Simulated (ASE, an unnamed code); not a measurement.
**Structural relaxation of H2C4SCl2O2 (C2/c) (176 atoms)**

Aim: bring H2C4SCl2O2 (C2/c) (176 atoms) to a nearby minimum of the energy and see what moves.

Program: the unnamed code. Level of theory: Kohn-Sham DFT, PBE+D4, PAW (set soft_2), plane waves. Results are calculated unless marked as measured.

## Step 1: The structure

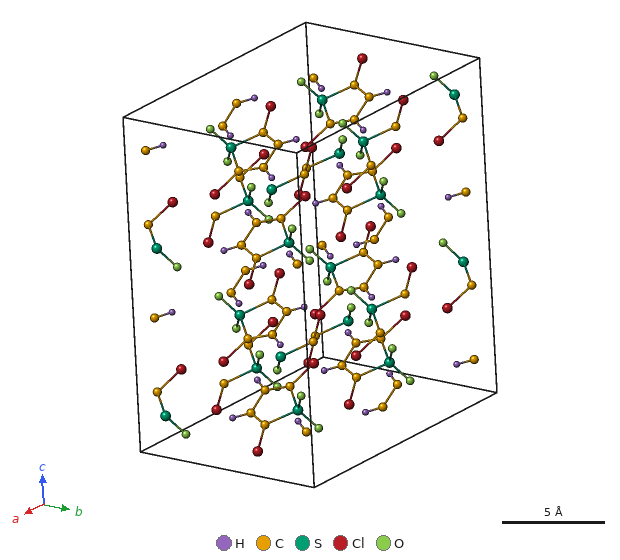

The cell as given, slightly off an axis (hydrogen purple, carbon orange, sulfur teal, chlorine red, oxygen green). Some periodic images of atoms are drawn too.

The cell holds 176 atoms: 32 H, 64 C, 16 S, 32 Cl and 32 O. Its edges and angles: a = 15.176 Å, b = 10.584 Å, c = 17.490 Å, α = 90.0°, β = 90.3°, γ = 90.0°. It derives from H2C4SCl2O2 (C2/c), repeated 2×1×2. H2C4SCl2O2, space group C2/c, structure from the Crystallography Open Database, 2 x 1 x 2 conventional cells; every coordinate displaced by a Gaussian of 0.01 Å.

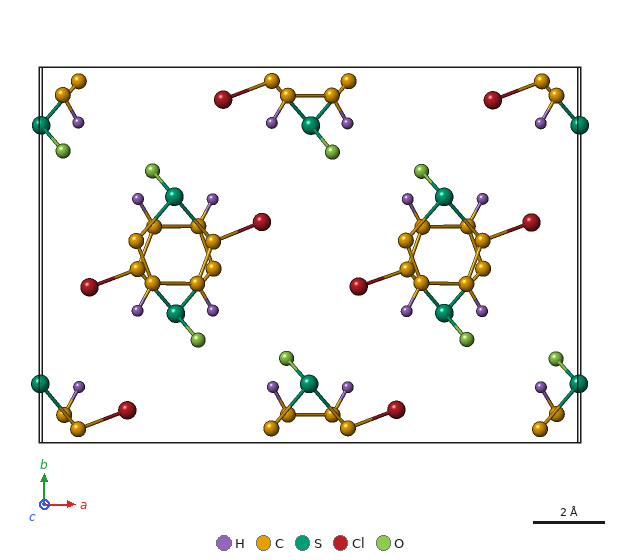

A slice 6 Å thick through the middle of the cell.

What the set-up can't give: The Brillouin zone is sampled at Γ only, in a cell whose shortest periodic width is 11 Å.

## Step 2: Single point at the start

The forces at the start show how far the geometry lies from a minimum of this functional.

The input, input.yaml:

```yaml
crystal:
  lattice:
    - [15.176, 0.0, 0.0]
    - [0.0, 10.584, 0.0]
    - [-0.08395, 0.0, 17.4898]
  atoms:
    - { symbol: H, position: [0.31965, 0.35044, 0.08781] }
    - { symbol: H, position: [0.18059, 0.34923, 0.16178] }
    - { symbol: H, position: [0.07082, 0.85139, 0.08884] }
    - { symbol: H, position: [0.43006, 0.85088, 0.16275] }
    [... 166 atom lines left out ...]
    - { symbol: O, position: [0.95739, 0.2234, 0.56459] }
    - { symbol: O, position: [0.54117, 0.22463, 0.685] }
    - { symbol: O, position: [0.79221, 0.2769, 0.93514] }
    - { symbol: O, position: [0.70808, 0.27592, 0.81456] }
    - { symbol: O, position: [0.54207, 0.77605, 0.93444] }
    - { symbol: O, position: [0.95837, 0.775, 0.81565] }
kpoints:
  mp_grid: { grid: [1, 1, 1] }
hamiltonian:
  xc: pbe
  dispersion: d4
scf:
  occupations: { method: fixed }
output:
  forces: true
  stress: true
  populations: intrinsic
  dos:
    method: { smearing: { sigma: 0.1 } }
    de: 0.1
    projected: { site_lists: { C: [C], Cl: [Cl], H: [H], O: [O], S: [S] } }
  eigenvalues: true
```

On the command line:

```bash
dft run input.yaml --threads 4 --pin off --max-ram 8192MiB --backend cpu --events-out ev --progress --plain --runs-dir out
```

It took 70 s on 4 threads of Arm Neoverse V2, shared host; peak memory 4.2 GiB; 4.6 min of CPU time.

Numbers from this run:

| Quantity | Value |
| --- | --- |
| free energy | -83647.6554 eV |
| free energy per atom | -475.2708 eV/atom |
| SCF cycles | 10 |
| pressure | 8.417 GPa |
| r.m.s. force component | 2.993 eV/Å |
| longest force | 12.78 eV/Å |
| Fermi energy | 1.3 eV |
| gap (highest filled to lowest empty level) | 2.464 eV |

The r.m.s. force component of 3.0 eV/Å and the pressure of 8.4 GPa set the starting point.

Length of the force by element:

| element | coordination | atoms | mean length of the force (eV/Å) | spread | least | most |
| --- | --- | --- | --- | --- | --- | --- |
| C | all | 64 | 4.89 | 2.99 | 0.178 | 12.8 |
| Cl | all | 32 | 0.278 | 0.203 | 0.0356 | 0.786 |
| H | all | 32 | 8.69 | 1.22 | 6.65 | 12.6 |
| O | all | 32 | 1.77 | 0.664 | 0.583 | 3.49 |
| S | all | 16 | 1.63 | 0.449 | 0.691 | 2.44 |

## Step 3: Cell and atoms relaxed

The cell is relaxed with the atoms, since the starting lattice needn't suit this functional.

input.yaml, the sections that differ from step 2:

```yaml
output:
  forces: true
relax:
  f_tol: 0.03
  max_steps: 124
  cell: {}
# crystal, kpoints, hamiltonian, scf: as in step 2
```

Elapsed: 6.3 min, on 4 threads; peak memory 3.7 GiB.

The steps of the relaxation:

| step | energy less that of the first step (eV) | largest force component (eV/Å) | pressure (GPa) | volume (Å³) |
| --- | --- | --- | --- | --- |
| 1 | 0.0000 | 10.7262 | 8.42 | 2809.26 |
| 2 | -20.2346 | 1.8289 | 3.43 | 2606.16 |
| 3 | -21.4343 | 0.7862 | 0.63 | 2854.89 |
| 4 | -22.0152 | 0.5124 | 0.33 | 2758.67 |
| 5 | -22.1409 | 0.2445 | 0.05 | 2742.93 |
| 6 | -22.2207 | 0.0351 | 0.05 | 2714.04 |
| 7 | -22.2119 | 0.0042 | 0.00 | 2721.78 |
| 8 | -22.1007 | 0.0043 | -0.08 | 2721.78 |
| 9 | -22.1588 | 0.0050 | -0.01 | 2697.32 |
| 10 | -22.1724 | 0.0070 | 0.00 | 2690.25 |
| 11 | -22.1225 | 0.0069 | -0.01 | 2690.25 |

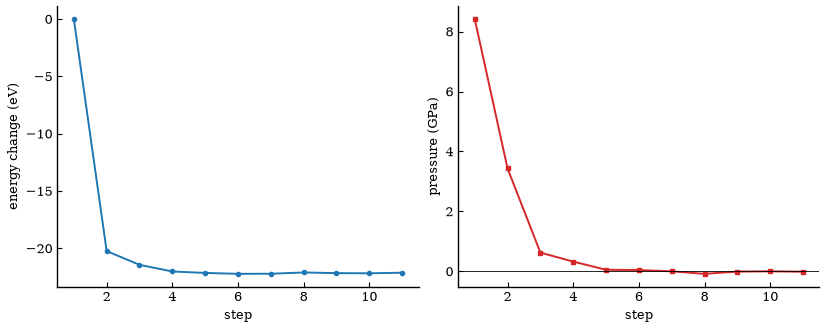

Energy and pressure along the relaxation.

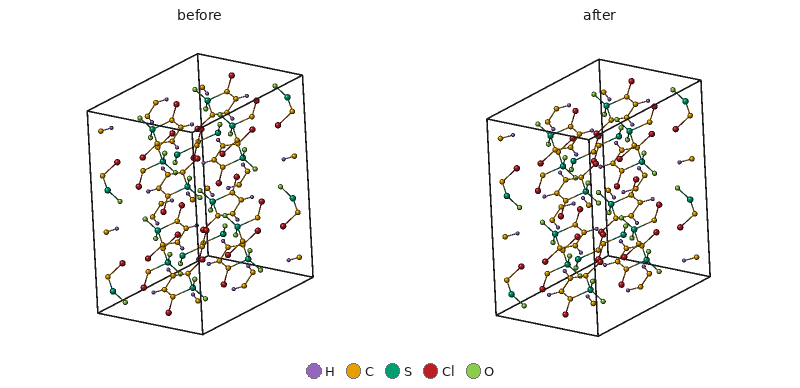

Before and after, at one scale.

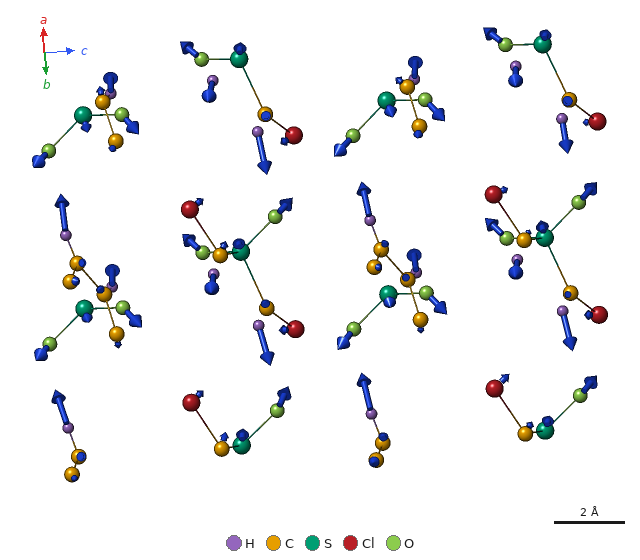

Displacements in the relaxation, exaggerated, measured against the changing cell; the longest in the cell stands for 0.21 Å. Drawn is a stretch of 16 Å of the 17 Å that the cell measures along c and a slice 4 Å thick, seen at a slant to the ac plane. Bonds to atoms that aren't drawn are left out.

| cell as run | before | after | change |
| --- | --- | --- | --- |
| a (Å) | 15.176 | 15.421 | +1.6 % |
| b (Å) | 10.584 | 10.289 | -2.8 % |
| c (Å) | 17.490 | 16.959 | -3.0 % |
| β (°) | 90.28 | 91.18 | +1.0 % |
| volume (Å³/atom) | 15.96 | 15.29 | -4.2 % |

The atoms that moved most (Å, as changes of fractional coordinates times the final cell):

| atom | dx | dy | dz | length |
| --- | --- | --- | --- | --- |
| H47 | 0.046 | -0.208 | -0.027 | 0.214 |
| H96 | 0.063 | 0.203 | -0.017 | 0.213 |
| H140 | 0.074 | 0.196 | -0.037 | 0.213 |
| H6 | 0.077 | 0.197 | -0.024 | 0.212 |
| H52 | 0.051 | 0.201 | -0.024 | 0.209 |
| H46 | -0.066 | -0.196 | 0.025 | 0.209 |
| H7 | -0.062 | 0.196 | 0.026 | 0.207 |
| H93 | -0.068 | 0.193 | 0.025 | 0.207 |

The relaxation changed the energy by -126 meV/atom, and atoms moved by 0.11 Å r.m.s., 0.21 Å at most.

## Step 4: Structure statistics after relaxation

Density 1.83 g/cm³, 15.29 Å³ an atom.

g(r), total and by pair (bins of 0.2 Å):

| r (Å) | total | C-C | C-Cl | C-H | C-O | C-S | Cl-Cl |
| --- | --- | --- | --- | --- | --- | --- | --- |
| 1.00 | 1.92 | 0.00 | 0.00 | 14.45 | 0.00 | 0.00 | 0.00 |
| 1.20 | 0.00 | 0.00 | 0.00 | 0.00 | 0.00 | 0.00 | 0.00 |
| 1.40 | 2.79 | 13.40 | 0.00 | 0.00 | 0.00 | 0.00 | 0.00 |
| 1.60 | 0.79 | 0.00 | 5.95 | 0.00 | 0.00 | 0.00 | 0.00 |
| 1.80 | 0.70 | 0.00 | 0.00 | 0.00 | 0.00 | 10.60 | 0.00 |
| 2.00 | 0.00 | 0.00 | 0.00 | 0.00 | 0.00 | 0.00 | 0.00 |
| 2.20 | 0.94 | 0.00 | 0.00 | 7.08 | 0.00 | 0.00 | 0.00 |
| 2.40 | 0.97 | 2.96 | 0.00 | 0.00 | 0.00 | 0.00 | 0.00 |
| 2.60 | 1.60 | 1.26 | 0.00 | 0.00 | 4.67 | 5.05 | 0.00 |
| 2.80 | 0.29 | 0.00 | 2.17 | 0.00 | 0.00 | 0.00 | 0.00 |
| 3.00 | 0.48 | 0.00 | 0.00 | 0.00 | 0.00 | 0.00 | 0.00 |
| 3.20 | 0.94 | 0.00 | 0.00 | 0.00 | 1.61 | 0.00 | 0.00 |
| 3.40 | 0.58 | 0.00 | 0.00 | 1.47 | 1.51 | 0.00 | 0.00 |
| 3.60 | 1.45 | 1.24 | 1.24 | 1.27 | 2.69 | 0.00 | 2.62 |
| 3.80 | 1.38 | 0.58 | 0.00 | 1.11 | 2.29 | 0.00 | 4.58 |
| 4.00 | 1.31 | 1.54 | 5.29 | 0.00 | 1.00 | 2.06 | 0.00 |
| 4.20 | 0.74 | 0.00 | 0.94 | 0.00 | 0.00 | 3.75 | 0.00 |
| 4.40 | 0.80 | 0.90 | 1.73 | 2.54 | 0.00 | 0.00 | 0.00 |
| 4.60 | 1.27 | 2.42 | 0.80 | 0.77 | 1.61 | 0.00 | 3.13 |
| 4.80 | 1.34 | 0.00 | 0.70 | 2.17 | 1.41 | 2.96 | 0.00 |
| 5.00 | 0.75 | 0.00 | 0.65 | 0.69 | 1.34 | 0.00 | 0.00 |
| 5.20 | 0.73 | 0.62 | 1.24 | 1.25 | 0.00 | 1.23 | 0.00 |
| 5.40 | 0.84 | 0.29 | 1.16 | 0.57 | 1.15 | 1.14 | 1.11 |
| 5.60 | 1.09 | 1.89 | 1.04 | 0.00 | 2.13 | 1.09 | 0.00 |
| 5.80 | 0.69 | 0.98 | 1.00 | 0.49 | 0.99 | 0.00 | 0.98 |
| 6.00 | 0.83 | 0.23 | 0.46 | 1.37 | 0.94 | 0.00 | 1.84 |
| 6.20 | 0.85 | 0.88 | 0.94 | 1.77 | 0.00 | 0.00 | 0.85 |
| 6.40 | 1.73 | 2.03 | 1.16 | 1.22 | 0.82 | 1.67 | 3.24 |

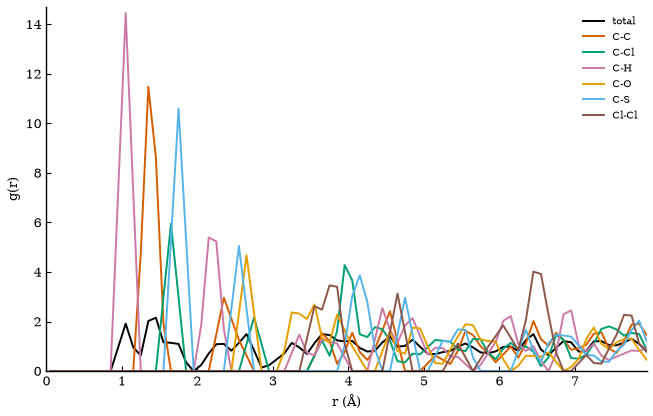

Pair distribution functions, lightly smoothed.

## Step 5: Single point at the relaxed geometry

The electronic structure is read at the final geometry, in a run of its own.

The input, input.yaml:

```yaml
crystal:
  lattice:
    - [15.42027, 0.00069, -0.11754]
    - [0.00048, 10.28892, 0.00063]
    - [-0.22076, 0.00103, 16.95797]
  atoms:
    - { symbol: H, position: [0.32346, 0.3325, 0.08653] }
    - { symbol: H, position: [0.17677, 0.33245, 0.16336] }
    - { symbol: H, position: [0.07345, 0.83248, 0.08647] }
    - { symbol: H, position: [0.42669, 0.83246, 0.16357] }
    [... 166 atom lines left out ...]
    - { symbol: O, position: [0.9582, 0.23475, 0.56109] }
    - { symbol: O, position: [0.54177, 0.23478, 0.68886] }
    - { symbol: O, position: [0.79185, 0.26523, 0.93888] }
    - { symbol: O, position: [0.70825, 0.26529, 0.81106] }
    - { symbol: O, position: [0.54192, 0.76538, 0.93896] }
    - { symbol: O, position: [0.95822, 0.76533, 0.81116] }
kpoints:
  mp_grid: { grid: [1, 1, 1] }
hamiltonian:
  xc: pbe
  dispersion: d4
scf:
  occupations: { method: fixed }
output:
  forces: true
  stress: true
  populations: true
  dos:
    method: { smearing: { sigma: 0.1 } }
    de: 0.1
    projected: { site_lists: { C: [C], Cl: [Cl], H: [H], O: [O], S: [S] } }
  eigenvalues: true
  write_density: true
  write_potential: true
  volumetric_format: npy
```

Wall time 71 s (4 threads); peak memory 4 GiB.

Numbers from this run:

```
free energy                                      : -83669.7779 eV
free energy per atom                             : -475.3965 eV/atom
SCF cycles                                       : 9
pressure                                         : -0.01071 GPa
r.m.s. force component                           : 0.00329 eV/Å
longest force                                    : 0.01401 eV/Å
Fermi energy                                     : 1.855 eV
gap (highest filled to lowest empty level) : 2.195 eV
spilling of the projection                       : 0.01609
```

Löwdin charges by element (they lack the spilled electrons, 0.073 e an atom on average):

| element | coordination | atoms | mean charge (e) | spread | least | most |
| --- | --- | --- | --- | --- | --- | --- |
| C | all | 64 | -0.141 | 0.0426 | -0.184 | -0.0986 |
| Cl | all | 32 | 0.114 | 1.0e-4 | 0.114 | 0.114 |
| H | all | 32 | 0.238 | 0 | 0.238 | 0.238 |
| O | all | 32 | -0.705 | 0 | -0.705 | -0.705 |
| S | all | 16 | 2.08 | 1.0e-4 | 2.08 | 2.08 |

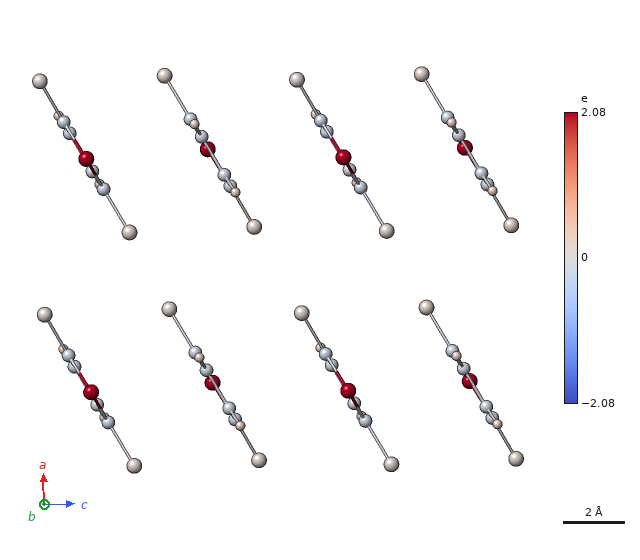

Atoms coloured by Löwdin charge. Drawn is a slice 4 Å thick, seen along the normal of the ac plane.

Density of states as counts of states in windows of 1 eV (from the Fermi level), total and the larger projections:

| from (eV) | to (eV) | total | C p | Cl p | O p | S p | C s | Cl s |
| --- | --- | --- | --- | --- | --- | --- | --- | --- |
| -18 | -17 | 62.3 | 5.0 | 2.0 | 0.1 | 2.8 | 19.5 | 30.1 |
| -17 | -16 | 1.7 | 0.2 | 0.1 | 0.0 | 0.0 | 0.3 | 1.0 |
| -16 | -15 | 32.0 | 9.6 | 0.0 | 0.0 | 1.3 | 7.1 | 12.0 |
| -15 | -13 | 0.0 | 0.0 | 0.0 | 0.0 | 0.0 | 0.0 | 0.0 |
| -13 | -12 | 64.0 | 15.7 | 1.3 | 1.1 | 4.8 | 21.5 | 6.6 |
| -12 | -10 | 0.0 | 0.0 | 0.0 | 0.0 | 0.0 | 0.0 | 0.0 |
| -10 | -9 | 31.8 | 10.8 | 2.3 | 2.1 | 8.4 | 4.1 | 1.3 |
| -9 | -8 | 32.5 | 10.9 | 4.5 | 3.5 | 0.3 | 4.7 | 2.4 |
| -8 | -7 | 31.7 | 10.9 | 6.8 | 3.9 | 1.2 | 1.0 | 2.4 |
| -7 | -6 | 94.7 | 23.3 | 16.7 | 28.0 | 11.8 | 1.5 | 2.1 |
| -6 | -5 | 63.2 | 32.6 | 8.9 | 6.4 | 2.3 | 1.8 | 0.6 |
| -5 | -4 | 62.9 | 26.9 | 22.7 | 9.9 | 0.7 | 0.2 | 0.1 |
| -4 | -3 | 66.1 | 9.0 | 27.9 | 24.6 | 0.7 | 1.1 | 0.1 |
| -3 | -2 | 124.7 | 14.9 | 45.0 | 59.9 | 1.0 | 0.5 | 0.1 |
| -2 | -1 | 36.4 | 8.1 | 13.9 | 11.2 | 0.4 | 0.7 | 0.0 |
| -1 | 0 | 30.6 | 20.1 | 8.9 | 1.3 | 0.0 | 0.0 | 0.0 |
| 0 | 1 | 1.4 | 0.9 | 0.5 | 0.0 | 0.0 | 0.0 | 0.0 |
| 1 | 2 | 0.1 | 0.0 | 0.0 | 0.0 | 0.0 | 0.0 | 0.0 |
| 2 | 3 | 31.9 | 23.1 | 2.6 | 3.0 | 1.6 | 0.0 | 0.0 |
| 3 | 4 | 0.4 | 0.1 | 0.1 | 0.0 | 0.0 | 0.1 | 0.0 |
| 4 | 5 | 35.1 | 7.1 | 9.1 | 1.1 | 2.8 | 6.9 | 1.3 |

With fixed occupations the program's Fermi level is the highest filled level; weight inside the gap is the broadening of levels at its edges.

Between -23 and -18 eV lie 64 more states.

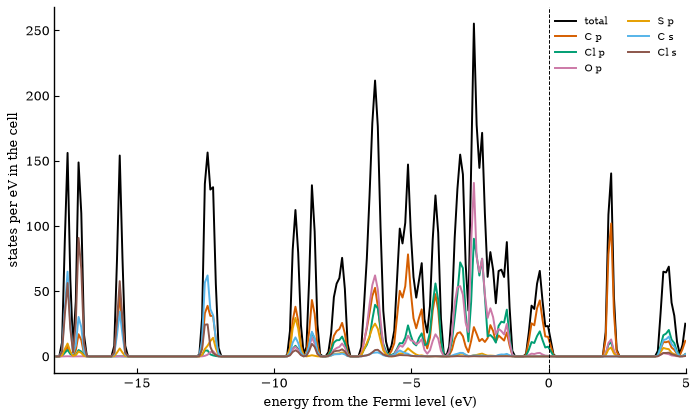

Total and projected density of states, with the broadening of the input.

The levels nearest the highest filled one (over half full), pooled over k-points and spins:

| level less the highest filled one (eV) | occupation |
| --- | --- |
| -0.297 | 2 |
| -0.297 | 2 |
| -0.218 | 2 |
| -0.145 | 2 |
| -1.0e-4 | 2 |
| 0 | 2 |
| 2.20 | 0 |
| 2.21 | 0 |
| 2.21 | 0 |
| 2.22 | 0 |
| 2.22 | 0 |
| 2.24 | 0 |

Mean Löwdin charges: C -0.14, Cl +0.11, H +0.24, O -0.70, S +2.08 e (they miss 1.6 % of the electrons, so they add up to more than the cell's charge). The largest share in the top eV of filled states is C p (66 % of the projected weight), and in the lowest eV of empty states C p (76 % of the projected weight).

## Step 6: Outcome

| Quantity | Value |
| --- | --- |
| energy change in the relaxation | -125.7 meV/atom |
| r.m.s. displacement | 0.108 Å |
| largest displacement | 0.214 Å |
| free energy per atom | -475.3965 eV/atom |
| density | 1.827 g/cm³ |
| pressure | -0.01071 GPa |
| r.m.s. force component | 0.00329 eV/Å |
| gap (highest filled to lowest empty level) | 2.195 eV |
| wall time of the 3 DFT runs | 8.6 min |

**Reading.** Relaxation lowers the energy by 126 meV/atom and moves atoms by 0.11 Å r.m.s.; the r.m.s. force component goes from 3.0 to 0.0033 eV/Å, the pressure goes from 8.4 to -0.011 GPa, and the gap from 2.46 to 2.20 eV. Displacements are taken in the final cell, so they leave out its strain. The cell shrank by 4.2 % in volume. First to last step the energy falls by 22.122 eV; the largest move, 0.21 Å, is that of H47, with 3 other atoms within 2 % of it. The highest filled and lowest empty levels differ by 2.20 eV at Γ alone; the mesh holds the band edges only if they fold onto it, so the gap at this level can be narrower or closed, while semilocal functionals tend to narrow gaps against experiment.

What to keep in mind: Forces of over 1 eV/Å at the start, largest on H, show that the listed positions lie far from a minimum at this level.

[Logs are printed without paths, hosts, clocks, repeated set-up lines and the standing remarks that a program may print on its own settings, such as how far it seeks lower states.]

[Hosts, paths, dates, database ids (printed as entryN), source tags and the programs' standing remarks are cut or masked in the printed files.]
